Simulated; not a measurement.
# Ga2O3 (C2/m): the host for defect calculations, part 2 of 2

Aim: the runs on the perfect crystal Ga2O3 (C2/m) that a defect calculation needs first.

Plane-wave PAW DFT, PBEsol; relaxation of the host's cell and atoms; PAW set soft_1 (the session's first sound run).

So far. Step 3 (Dielectric tensors of the host): The principal values of the electronic dielectric tensor are 4.10, 4.20 and 4.21. The principal values of the static dielectric tensor are 10.87, 10.92 and 13.83.

### Step 4. Defect free supercell relaxed in its symmetry

This step: plane-wave PAW DFT, PBEsol; relaxation of the defect-free supercell in its symmetry; PAW set soft_1.

System of this step: Ga2O3 (C2/m). The cell holds 120 atoms: 48 Ga and 72 O. Cell: a = 12.278 Å, b = 9.142 Å, c = 11.621 Å, α = 90.0°, β = 103.7°, γ = 90.0°.

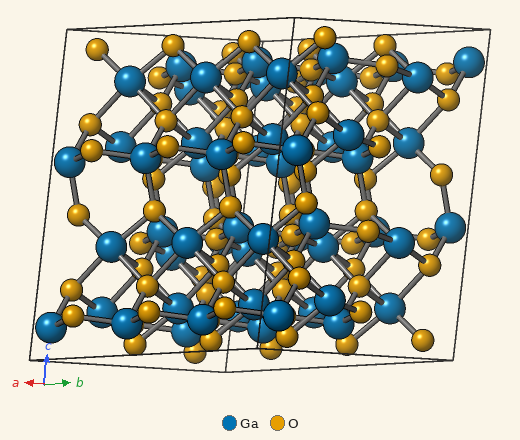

The cell of this step (gallium blue, oxygen orange). Some periodic images of atoms are drawn too.

pristine.symmetric/input.yaml

```yaml
crystal:
  lattice:
    - [12.2779538692, 0.0, 0.0078670104]
    - [0.0, 9.1418962433, 0.0]
    - [-2.7604544928, 0.0, 11.2879176179]
  atoms:
    - { symbol: Ga, position: [0.3412764239, 0.0, 0.342720292] }
    - { symbol: Ga, position: [0.8412764239, 0.1666666667, 0.342720292] }
    - { symbol: Ga, position: [0.1587235761, 0.1666666667, 0.1572797079] }
    - { symbol: Ga, position: [0.6587235761, 0.0, 0.1572797079] }
    - { symbol: Ga, position: [0.4094923097, 0.1666666667, 0.1023013666] }
    - { symbol: Ga, position: [0.9094923097, 0.0, 0.1023013666] }
    - { symbol: Ga, position: [0.0905076903, 0.0, 0.3976986334] }
    - { symbol: Ga, position: [0.5905076903, 0.1666666667, 0.3976986334] }
    - { symbol: O, position: [0.0037883928, 0.1666666667, 0.3720424715] }
    - { symbol: O, position: [0.5037883928, 0.0, 0.3720424715] }
    - { symbol: O, position: [0.4962116072, 0.0, 0.1279575284] }
    - { symbol: O, position: [0.9962116072, 0.1666666667, 0.1279575284] }
    - { symbol: O, position: [0.3267872934, 0.1666666667, 0.2186196712] }
    - { symbol: O, position: [0.8267872934, 0.0, 0.2186196712] }
    - { symbol: O, position: [0.1732127066, 0.0, 0.2813803288] }
    - { symbol: O, position: [0.6732127066, 0.1666666667, 0.2813803288] }
    - { symbol: O, position: [0.1652740961, 0.0, 0.0547632056] }
    - { symbol: O, position: [0.6652740961, 0.1666666667, 0.0547632056] }
    - { symbol: O, position: [0.3347259039, 0.1666666667, 0.4452367944] }
    - { symbol: O, position: [0.8347259039, 0.0, 0.4452367944] }
    - { symbol: Ga, position: [0.3412764239, 0.0, 0.842720292] }
    - { symbol: Ga, position: [0.8412764239, 0.1666666667, 0.842720292] }
    - { symbol: Ga, position: [0.1587235761, 0.1666666667, 0.657279708] }
    - { symbol: Ga, position: [0.6587235761, 0.0, 0.657279708] }
    - { symbol: Ga, position: [0.4094923097, 0.1666666667, 0.6023013666] }
    - { symbol: Ga, position: [0.9094923097, 0.0, 0.6023013666] }
    - { symbol: Ga, position: [0.0905076903, 0.0, 0.8976986334] }
    - { symbol: Ga, position: [0.5905076903, 0.1666666667, 0.8976986334] }
    - { symbol: O, position: [0.0037883928, 0.1666666667, 0.8720424716] }
    - { symbol: O, position: [0.5037883928, 0.0, 0.8720424716] }
[... 84 atom lines left out ...]
    - { symbol: O, position: [0.1732127066, 0.6666666667, 0.7813803288] }
    - { symbol: O, position: [0.6732127066, 0.8333333333, 0.7813803288] }
    - { symbol: O, position: [0.1652740961, 0.6666666667, 0.5547632056] }
    - { symbol: O, position: [0.6652740961, 0.8333333333, 0.5547632056] }
    - { symbol: O, position: [0.3347259039, 0.8333333333, 0.9452367944] }
    - { symbol: O, position: [0.8347259039, 0.6666666667, 0.9452367944] }
basis:
  ecutwfc: 420
  xc_grid: 2
hamiltonian:
  xc: pbesol
  pseudopotentials: { kind: paw, paw: { folder: soft_1 }, xc_functional: pbe }
kpoints:
  mp_grid: { grid: [1, 1, 1] }
scf:
  occupations: { method: fermi_dirac, width: 0.01 }
  max_iter: 100
  lower_state_search: "off"
output:
  forces: true
relax:
  f_tol: 0.015
  max_steps: 60
  escape_saddle: false
checkpoint:
  write: "../pristine.symmetric.run"
  compress: false
  write_wavefunctions: false
  write_every: 100000
```

On the command line:

```
$ dft run input.yaml --threads 32 --pin off --max-ram 84787MiB --backend cuda --events-out ev --progress --plain --runs-dir out --max-vram 78GiB
```

Numbers of over 12 decimals in the logs are rounded to 6 here.

Output:

```text
[...]
device memory: the entry about to start is reckoned to put 4.4 GiB on a device that reports 172.1 GiB free (of which the cap on the GPU budget leaves the run 78.0 GiB)
GPU FFT provider: cuFFT
GPU libraries: cuBLAS 13.8.1, cuFFT 12.4.0, cuSOLVER 12.3.2
GPU matrix products: emulated (plane waves: as basis.precision tells), large ones in fixed point in workspaces of 1.00 GiB
Crystal: 120 atoms, lattice volume = 1267.197 Å³
Basis set: ecut = 420 eV, 24771 PW (Γ), exchange–correlation on 180×128×160 points (8 copies of the dense FFT grid, shifted against one another)
Bands: 648, of which v1, the nominal top of the filled ones, is band 528 counted from 1 (527 counted from 0)
Symmetry: 48 space group operations
[...]
k-points: 1
[...]
GPU buffer pool allocated for 460800 grid points (all kernels)
GPU transforms: local potential and band sums: pruned to the plane-wave sphere, on 81×64×80
[...]
SCF iter   1: F=—  HF=-220127.630834 eV  |Δ(HF+E_count)|=         —  Δρ=1.17e-1  dr2=7.86e1  Hψ=2210
[...]
SCF iter   9: F=-220100.603185 eV  HF=-220100.603185 eV  |Δ(HF+E_count)|=   1.80e-5  Δρ=8.74e-6  dr2=9.61e-7  Hψ=1927
SCF 1 converged in 9 iterations: F = -220100.603185 eV  dr2 = 9.61e-7
[...]
relax step   1: F+E_penalty+E_count = -220100.60318537 eV  Δ(F+E_penalty+E_count) = +0.000e0 eV  max|allowed force component| = 2.842e-2 eV/Å  Δτ_max = 0.0000 Å  (9 SCF iters, dr2 threshold 5.63e-6 eV, accepted)
[...]
relax step   2: F+E_penalty+E_count = -220100.60499720 eV  Δ(F+E_penalty+E_count) = -1.812e-3 eV  max|allowed force component| = 2.049e-2 eV/Å  Δτ_max = 0.0024 Å  (6 SCF iters, accepted)
SCF iter   1: F=—  HF=-220100.603316 eV  |Δ(HF+E_count)|=         —  Δρ=4.75e-4  dr2=9.71e-4  Hψ=1288
[...]
SCF iter   6: F=-220100.606469 eV  HF=-220100.606469 eV  |Δ(HF+E_count)|=   1.09e-7  Δρ=1.69e-6  dr2=3.65e-8  Hψ=2201
SCF 3 converged in 6 iterations: F = -220100.606469 eV  dr2 = 3.65e-8
relax step   3: F+E_penalty+E_count = -220100.60646909 eV  Δ(F+E_penalty+E_count) = -1.472e-3 eV  max|allowed force component| = 7.748e-3 eV/Å  Δτ_max = 0.0036 Å  (6 SCF iters, accepted)
SCF converged after 6 iterations
Free energy (F): -220100.606469 eV
[...]
Internal energy: -220100.606469 eV  (E = F + TS)
E sigma→0 (E₀):  -220100.606469 eV
Fermi energy:    9.027178 eV
[...]
--- Forces (eV/Å), atoms counted from 1 ---
  atom   1  Ga    -0.00774810    -0.00000000     0.00589131
  atom   2  Ga    -0.00774810    -0.00000000     0.00589131
  atom   3  Ga     0.00774810     0.00000000    -0.00589131
  atom   4  Ga     0.00774810     0.00000000    -0.00589131
  atom   5  Ga     0.00428052     0.00000000    -0.00049663
  atom   6  Ga     0.00428052     0.00000000    -0.00049663
  [... 114 more lines of this table ...]
  max |Σ_I F_I| component: 1.96e-17 eV/Å
--- Relaxed structure (3 steps of the walk, 3 accepted, 0 SCFs on fresh bases) ---
  F+E_penalty+E_count = -220100.60646909 eV   max|allowed force component| = 7.748e-3 eV/Å
  atoms:
    - { symbol: Ga, position: [0.341335, 0, 0.342704] }
    - { symbol: Ga, position: [0.841335, 0.166667, 0.342704] }
    - { symbol: Ga, position: [0.158665, 0.166667, 0.157296] }
    - { symbol: Ga, position: [0.658665, 0, 0.157296] }
    - { symbol: Ga, position: [0.409589, 0.166667, 0.102330] }
    - { symbol: Ga, position: [0.909589, 0, 0.102330] }
  [... 114 more lines of this table ...]
```

It took 3.2 s on 1 × NVIDIA GB200 with 32 threads of Arm Neoverse V2, shared host; peak memory 1.2 GiB.

Relaxation path:

| step | energy less that of the first step (eV) | largest force component (eV/Å) |
| --- | --- | --- |
| 1 | 0.0000 | 0.0284 |
| 2 | -0.0018 | 0.0205 |
| 3 | -0.0033 | 0.0077 |

Forces are held to the 48 operations that the run works with; a distortion that breaks them can't arise in this run.

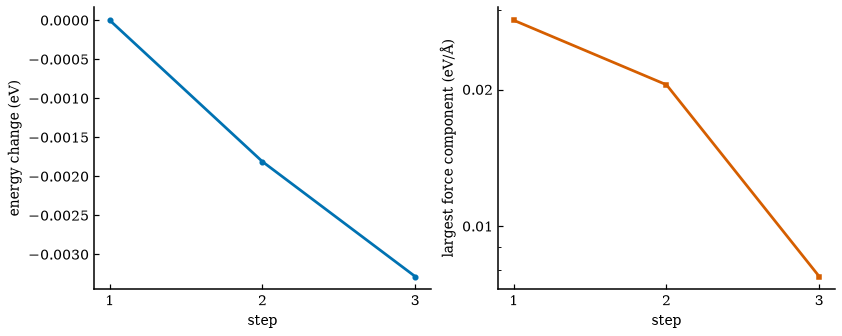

Energy and largest force along the relaxation.

### Step 5. Defect free supercell relaxed from displaced atoms

This step: plane-wave PAW DFT, PBEsol; relaxation of the defect-free supercell from random displacements, a test of the host's stability; PAW set soft_1.

pristine.rattled/input.yaml, as its differences from pristine.symmetric/input.yaml of step 4:

```diff
@@ -59,6 +59,6 @@
   f_tol: 0.015
-  max_steps: 60
-  escape_saddle: false
+  max_steps: 120
+  random_displacement: { amplitude: 0.06, seed: 8267 }
 checkpoint:
-  write: "../pristine.symmetric.run"
+  write: "../pristine.rattled.run"
   compress: false
```

Output:

```text
[...]
Crystal: 120 atoms, lattice volume = 1267.197 Å³
Basis set: ecut = 420 eV, 24771 PW (Γ), exchange–correlation on 180×128×160 points (8 copies of the dense FFT grid, shifted against one another)
Bands: 648, of which v1, the nominal top of the filled ones, is band 528 counted from 1 (527 counted from 0)
Symmetry: 1 space group operations
k-points: 1
[...]
SCF iter   1: F=—  HF=-220124.023829 eV  |Δ(HF+E_count)|=         —  Δρ=1.17e-1  dr2=7.91e1  Hψ=2034
[...]
SCF iter   2: F=—  HF=-220104.814322 eV  |Δ(HF+E_count)|=    1.92e1  Δρ=5.36e-2  dr2=1.90e1  Hψ=1209
[...]
SCF iter   9: F=-220096.931115 eV  HF=-220096.931115 eV  |Δ(HF+E_count)|=   1.90e-5  Δρ=8.28e-6  dr2=1.02e-6  Hψ=1870
SCF 1 converged in 9 iterations: F = -220096.931115 eV  dr2 = 1.02e-6
[...]
relax step   1: F+E_penalty+E_count = -220096.93111509 eV  Δ(F+E_penalty+E_count) = +0.000e0 eV  max|allowed force component| = 2.404e0 eV/Å  Δτ_max = 0.0000 Å  (9 SCF iters, dr2 threshold 5.63e-6 eV, accepted)
[...]
relax step   2: F+E_penalty+E_count = -220099.48078514 eV  Δ(F+E_penalty+E_count) = -2.550e0 eV  max|allowed force component| = 1.170e0 eV/Å  Δτ_max = 0.0654 Å  (6 SCF iters, dr2 threshold 1.00e-4 eV, accepted)
relax step   3: F+E_penalty+E_count = -220100.60507837 eV  Δ(F+E_penalty+E_count) = -1.124e0 eV  max|allowed force component| = 3.113e-2 eV/Å  Δτ_max = 0.0670 Å  (6 SCF iters, dr2 threshold 8.55e-5 eV, accepted)
relax step   4: F+E_penalty+E_count = -220100.60510112 eV  Δ(F+E_penalty+E_count) = -2.275e-5 eV  max|allowed force component| = 3.260e-2 eV/Å  Δτ_max = 0.0000 Å  (5 SCF iters, accepted)
[...]
SCF iter   1: F=—  HF=-220100.602791 eV  |Δ(HF+E_count)|=         —  Δρ=9.82e-4  dr2=3.84e-3  Hψ=1288
[...]
SCF iter   2: F=—  HF=-220100.601792 eV  |Δ(HF+E_count)|=   1.00e-3  Δρ=4.82e-4  dr2=9.26e-4  Hψ=986
[...]
SCF iter   7: F=-220100.606748 eV  HF=-220100.606748 eV  |Δ(HF+E_count)|=   1.37e-8  Δρ=1.05e-6  dr2=1.61e-8  Hψ=1708
SCF 5 converged in 7 iterations: F = -220100.606748 eV  dr2 = 1.61e-8
[...]
relax step   5: F+E_penalty+E_count = -220100.60674805 eV  Δ(F+E_penalty+E_count) = -1.647e-3 eV  max|allowed force component| = 1.961e-3 eV/Å  Δτ_max = 0.0059 Å  (7 SCF iters, accepted)
SCF converged after 7 iterations
Free energy (F): -220100.606748 eV
[...]
Internal energy: -220100.606748 eV  (E = F + TS)
E sigma→0 (E₀):  -220100.606748 eV
Fermi energy:    9.027317 eV
[...]
--- Forces (eV/Å), atoms counted from 1 ---
  atom   1  Ga    -0.00020228     0.00071290     0.00050195
  atom   2  Ga    -0.00042078     0.00044617     0.00049728
  atom   3  Ga     0.00034847     0.00048674     0.00053197
  atom   4  Ga    -0.00124652     0.00007964    -0.00009948
  atom   5  Ga    -0.00041691    -0.00035076    -0.00036251
  atom   6  Ga    -0.00025614    -0.00004466     0.00043874
  [... 114 more lines of this table ...]
  max |Σ_I F_I| component: 7.21e-6 eV/Å
--- Relaxed structure (5 steps of the walk, 5 accepted, 0 SCFs on fresh bases) ---
  F+E_penalty+E_count = -220100.60674805 eV   max|allowed force component| = 1.961e-3 eV/Å
  atoms:
    - { symbol: Ga, position: [0.341135, -3.577393961350342e-5, 0.343207] }
    - { symbol: Ga, position: [0.841134, 0.166620, 0.343220] }
    - { symbol: Ga, position: [0.158664, 0.166648, 0.157600] }
    - { symbol: Ga, position: [0.658674, -2.5033319757011497e-5, 0.157597] }
    - { symbol: Ga, position: [0.409589, 0.166650, 0.102818] }
    - { symbol: Ga, position: [0.909579, -6.83308228290856e-6, 0.102817] }
  [... 114 more lines of this table ...]
```

Elapsed: 4.3 s, on 1 × NVIDIA GB200 with 32 threads; peak memory 1.2 GiB.

Step by step:

| step | energy less that of the first step (eV) | largest force component (eV/Å) |
| --- | --- | --- |
| 1 | 0.0000 | 2.4041 |
| 2 | -2.5497 | 1.1696 |
| 3 | -3.6740 | 0.0311 |
| 4 | -3.6740 | 0.0326 |
| 5 | -3.6756 | 0.0020 |

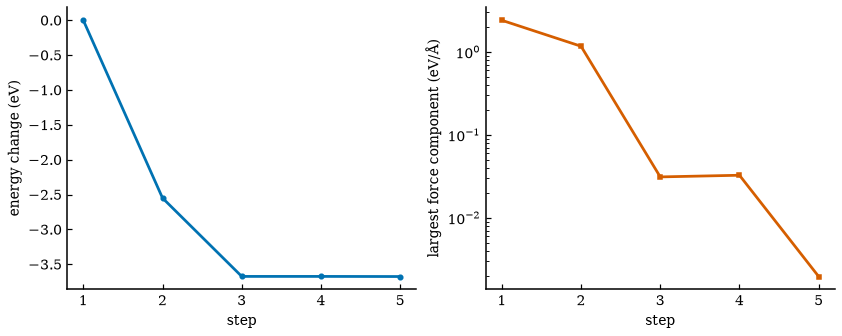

Energy and largest force along the relaxation.

The relaxation ends 31 meV an atom lower than the displaced start, with a largest force component of 0.0020 eV/Å.

### Step 6. Host on a dense mesh

This step: plane-wave PAW DFT, PBEsol; single point of the defect-free host, a test of the k-point sampling; PAW set soft_1.

System of this step: Ga2O3 (C2/m). Symmetry: C2/m, No. 12, monoclinic system. Conventional cell: a = 12.278 Å, b = 3.047 Å, c = 5.810 Å, α = 90.00°, β = 103.71°, γ = 90.00°. Nearest to Ga lie 6 O at 1.94 to 2.08 Å. Nearest to Ga lie 4 O at 1.84 to 1.87 Å. Nearest to O lie 3 Ga at 1.84 to 1.94 Å. Nearest to O lie 4 Ga at 1.87 to 2.08 Å. Nearest to O lie 3 Ga at 1.84 to 1.95 Å. Farther neighbours and most contacts between anions are not listed.

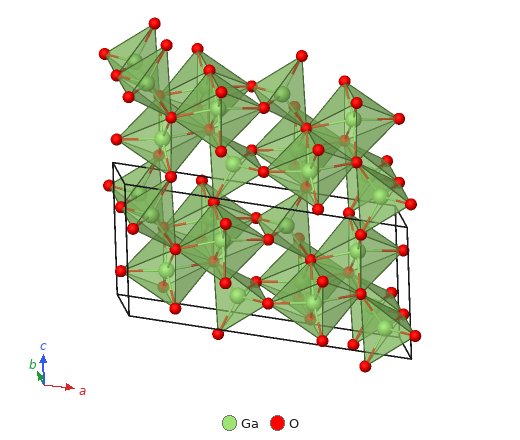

The cell of this step (gallium green, oxygen red). 1×1×2 conventional cells are drawn. Some periodic images of atoms are drawn too.

dense/input.yaml

```yaml
crystal:
  lattice:
    - [6.1389769346, -1.5236493739, 0.0039335052]
    - [6.1389769346, 1.5236493739, 0.0039335052]
    - [-1.3802272464, 0.0, 5.643958809]
  atoms:
    - { symbol: Ga, position: [0.3412764239, 0.3412764239, 0.6854405841] }
    - { symbol: Ga, position: [0.6587235761, 0.6587235761, 0.3145594159] }
    - { symbol: Ga, position: [0.9094923097, 0.9094923097, 0.2046027331] }
    - { symbol: Ga, position: [0.0905076903, 0.0905076903, 0.7953972669] }
    - { symbol: O, position: [0.5037883928, 0.5037883928, 0.7440849431] }
    - { symbol: O, position: [0.4962116072, 0.4962116072, 0.2559150569] }
    - { symbol: O, position: [0.8267872934, 0.8267872934, 0.4372393425] }
    - { symbol: O, position: [0.1732127066, 0.1732127066, 0.5627606575] }
    - { symbol: O, position: [0.1652740961, 0.1652740961, 0.1095264111] }
    - { symbol: O, position: [0.8347259039, 0.8347259039, 0.8904735889] }
basis:
  ecutwfc: 420
  xc_grid: 2
hamiltonian:
  xc: pbesol
  pseudopotentials: { kind: paw, paw: { folder: soft_1 }, xc_functional: pbe }
kpoints:
  mp_grid: { grid: [9, 9, 5] }
scf:
  occupations: { method: fermi_dirac, width: 0.01 }
  max_iter: 100
  lower_state_search: "off"
checkpoint:
  write: "../dense.run"
  compress: false
  write_wavefunctions: false
  write_every: 100000
```

On the command line:

```
$ dft run input.yaml --threads 32 --pin off --max-ram 84787MiB --backend cpu --events-out ev --progress --plain --runs-dir out
```

Output:

```text
[...]
Crystal: 10 atoms, lattice volume = 105.600 Å³
Basis set: ecut = 420 eV, 2045 PW (Γ), FFT grids on a1−a2, a2, a3, exchange–correlation on 48×90×80 points (8 copies of the dense FFT grid, shifted against one another)
Bands: 54, of which v1, the nominal top of the filled ones, is band 44 counted from 1 (43 counted from 0)
Symmetry: 4 space group operations
[...]
k-points: 115 of 405
[...]
SCF iter   1: F=—  HF=-18344.096377 eV  |Δ(HF+E_count)|=         —  Δρ=1.16e-1  dr2=6.45e0  Hψ=20896
[...]
SCF iter  10: F=-18341.867153 eV  HF=-18341.867153 eV  |Δ(HF+E_count)|=   1.65e-7  Δρ=5.88e-6  dr2=2.87e-8  Hψ=14757
SCF 1 converged in 10 iterations: F = -18341.867153 eV  dr2 = 2.87e-8
[...]
SCF converged after 10 iterations
Free energy (F): -18341.867153 eV
[...]
Internal energy: -18341.867153 eV  (E = F + TS)
E sigma→0 (E₀):  -18341.867153 eV
Fermi energy:    9.023347 eV
[...]
```

Elapsed: 1.9 s, on 32 threads; peak memory 1 GiB; 41 s of CPU time.

### Step 7. Defect free supercell at the zone centre

System of this step: Ga2O3 (C2/m). The cell holds 120 atoms: 48 Ga and 72 O. Cell: a = 12.278 Å, b = 9.142 Å, c = 11.621 Å, α = 90.0°, β = 103.7°, γ = 90.0°.

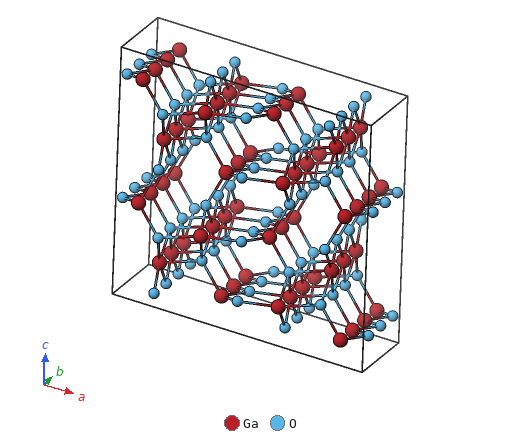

The cell of this step (gallium red, oxygen blue). Some periodic images of atoms are drawn too.

pristine.sampling_gamma/input.yaml, as its differences from pristine.rattled/input.yaml of step 5:

```diff
@@ -55,10 +55,4 @@
   lower_state_search: "off"
-output:
-  forces: true
-relax:
-  f_tol: 0.015
-  max_steps: 120
-  random_displacement: { amplitude: 0.06, seed: 8267 }
 checkpoint:
-  write: "../pristine.rattled.run"
+  write: "../pristine.sampling_gamma.run"
   compress: false
```

On the command line:

```
$ dft run input.yaml --threads 32 --pin off --max-ram 84787MiB --backend cuda --events-out ev --progress --plain --runs-dir out --max-vram 78GiB
```

Output:

```text
[...]
GPU FFT provider: cuFFT
GPU libraries: cuBLAS 13.8.1, cuFFT 12.4.0, cuSOLVER 12.3.2
[...]
Crystal: 120 atoms, lattice volume = 1267.197 Å³
Basis set: ecut = 420 eV, 24771 PW (Γ), exchange–correlation on 180×128×160 points (8 copies of the dense FFT grid, shifted against one another)
Bands: 648, of which v1, the nominal top of the filled ones, is band 528 counted from 1 (527 counted from 0)
Symmetry: 48 space group operations
[...]
k-points: 1
[...]
GPU buffer pool allocated for 460800 grid points (all kernels)
[...]
SCF iter   1: F=—  HF=-220127.630835 eV  |Δ(HF+E_count)|=         —  Δρ=1.17e-1  dr2=7.86e1  Hψ=2210
[...]
SCF iter  10: F=-220100.603186 eV  HF=-220100.603186 eV  |Δ(HF+E_count)|=   5.28e-7  Δρ=2.03e-6  dr2=4.69e-8  Hψ=1599
SCF 1 converged in 10 iterations: F = -220100.603186 eV  dr2 = 4.69e-8
[...]
SCF converged after 10 iterations
Free energy (F): -220100.603186 eV
[...]
Internal energy: -220100.603186 eV  (E = F + TS)
E sigma→0 (E₀):  -220100.603186 eV
Fermi energy:    9.025698 eV
[...]
```

Wall time 1.6 s (1 × NVIDIA GB200 with 32 threads); peak memory 1.2 GiB.

### Step 8. Defect free supercell at the quarter point

The supercell is run at one point off the zone centre, to see how far that sampling misses the dense mesh.

pristine.sampling_quarter/input.yaml, as its differences from pristine.sampling_gamma/input.yaml of step 7:

```diff
@@ -50,3 +50,3 @@
 kpoints:
-  mp_grid: { grid: [1, 1, 1] }
+  mp_grid: { grid: [1, 1, 1], shift: [0.25, 0.25, 0.25] }
 scf:
@@ -56,3 +56,3 @@
 checkpoint:
-  write: "../pristine.sampling_gamma.run"
+  write: "../pristine.sampling_quarter.run"
   compress: false
```

Output:

```text
[...]
GPU FFT provider: cuFFT
GPU libraries: cuBLAS 13.8.1, cuFFT 12.4.0, cuSOLVER 12.3.2
[...]
Crystal: 120 atoms, lattice volume = 1267.197 Å³
Basis set: ecut = 420 eV, 24771 PW (Γ), exchange–correlation on 180×128×160 points (8 copies of the dense FFT grid, shifted against one another)
Bands: 648, of which v1, the nominal top of the filled ones, is band 528 counted from 1 (527 counted from 0)
Symmetry: 24 space group operations
k-points: 1
[...]
GPU buffer pool allocated for 460800 grid points (all kernels)
[...]
SCF iter   1: F=—  HF=-220129.174815 eV  |Δ(HF+E_count)|=         —  Δρ=1.16e-1  dr2=7.74e1  Hψ=2168
[...]
SCF iter  10: F=-220102.434234 eV  HF=-220102.434234 eV  |Δ(HF+E_count)|=   4.55e-7  Δρ=1.60e-6  dr2=3.37e-8  Hψ=1600
SCF 1 converged in 10 iterations: F = -220102.434234 eV  dr2 = 3.37e-8
[...]
SCF converged after 10 iterations
Free energy (F): -220102.434234 eV
[...]
Internal energy: -220102.434234 eV  (E = F + TS)
E sigma→0 (E₀):  -220102.434234 eV
Fermi energy:    9.450311 eV
[...]
```

Elapsed: 1.9 s, on 1 × NVIDIA GB200 with 32 threads; peak memory 1.3 GiB; 3.9 s of CPU time.

### Step 9. What came out

| Quantity | Value |
| --- | --- |
| primitive cell vectors, lengths | 6.325, 6.325, 5.810 Å |
| electronic dielectric constant | principal values (4.10, 4.20, 4.21) |
| static dielectric constant | principal values (10.87, 10.92, 13.83) |
| gap on the k-mesh of the response run (PBEsol) | 2.23 eV |
| supercell relaxed in its symmetry less the displaced and relaxed one | 0.000 eV |
| energy an atom at the zone centre alone less that on the dense mesh | 0.015 eV |
| energy an atom at one point at (¼, ¼, ¼) less that on the dense mesh | 0.000 eV |

**Reading.** Step 4: First to last step the energy falls by 0.003 eV; the largest move, 0.006 Å, is that of O19 and 23 other atoms alike. Step 5: The energy fell by 3.676 eV from the randomly displaced start; against the sites as typed, O99 ends farthest off, by 0.01 Å, once the mean shift is taken out. The displaced cell ends within 0.01 eV of the symmetric one relaxed in its symmetry, so no lower structure shows in this supercell. The k-mesh can miss the band edges, so this gap is an upper bound at this level. All at zero temperature.

[Logs are printed without paths, hosts, clocks, repeated set-up lines and the standing remarks that a program may print on its own settings, such as how far it seeks lower states.]

[Hosts, paths, dates, database ids (printed as entryN), source tags and the programs' standing remarks are cut or masked in the printed files.]

[Runs of the host that timed out are not shown.]

[For some hosts the program warned that the k-mesh of the response run may be too coarse for force constants and the static dielectric constant; such warnings are not always shown.]

[The program warned that the k-mesh of a response run behind this text may be too coarse: force constants, and the static dielectric constant and all else formed from them, are not shown converged.]
